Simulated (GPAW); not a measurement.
Two runs on CdTe (F-43m).

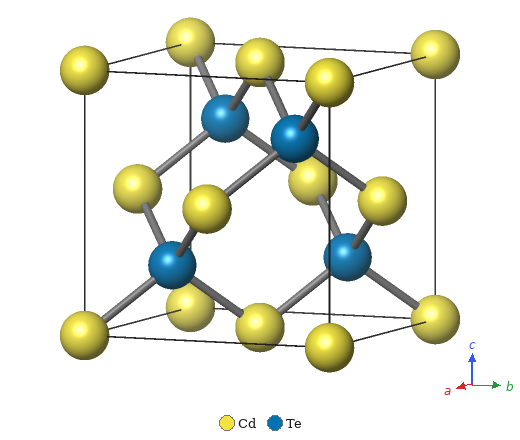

The structure (cadmium yellow, tellurium blue). Bonds to atoms that aren't drawn are left out. Some periodic images of atoms are drawn too.

The database entry behind the starting cell differs from later determinations by our own check (an axis about 1.1 % short against later determinations), so it need not match the best structure at ambient conditions.

```
Cd Te
1.0
     0.00000    3.20500    3.20500
     3.20500    0.00000    3.20500
     3.20500    3.20500    0.00000
Cd Te
1 1
Direct
  0.00000 0.00000 0.00000
  0.25000 0.25000 0.25000
```

The cell and positions come from the Crystallography Open Database and are kept as given unless a step says otherwise. Spin-orbit coupling is left out unless a run names it.

The first (GPAW, G0W0 on LDA, PAW, 4×4×4 mesh, 274 bands, screening to 150 eV, Godby-Needs plasmon pole) moved the gap on the mesh from 0.61 eV to 1.54 eV.

Q: What gap does the second give (GPAW, G0W0 with rALDA vertex on LDA, PAW, 4×4×4 mesh, 127 bands, screening to 90 eV, Godby-Needs plasmon pole)?

1.56 eV, that is +0.01 eV from the first. 

These stock PAW sets were not made for GW; the filled d or f shell of Te lies in the frozen core, which bears on start and correction.

In the G0W0 with rALDA vertex run levels were corrected at 1 k point alone, so a gap called «on the mesh» is the least over those, and an edge elsewhere would be missed.

Wall times in the study that this comes from, which may hold more runs than are used here (GPAW, LDA, CdTe, 2 atoms, k-mesh 4×4×4, cutoff 450 eV), all on 4 MPI ranks of Intel Xeon Platinum 8488C (Sapphire Rapids), shared host:

| run | bands | screening cutoff | frequencies | wall time |
| --- | --- | --- | --- | --- |
| states at fixed density | 284 | – | – | 9.3 s |
| GW | 274 | 150 eV | plasmon pole | 15 min |
| GW | 127 | 90 eV | plasmon pole | 2 min |

Each time is that of one step. Some steps read the files of earlier runs, which need not all be listed here.

[Paths, hosts, dates, memory and timing lines, banners, echoed tables and standing remarks are left out of the program output.]

[Logs are printed without paths, hosts, clocks, repeated set-up lines and the standing remarks that a program may print on its own settings, such as how far it seeks lower states.]

[Runs of the session that timed out or met a known fault of the program may be left out.]

[Hosts, paths, dates, database ids (printed as entryN), source tags and the programs' standing remarks are cut or masked in the printed files.]
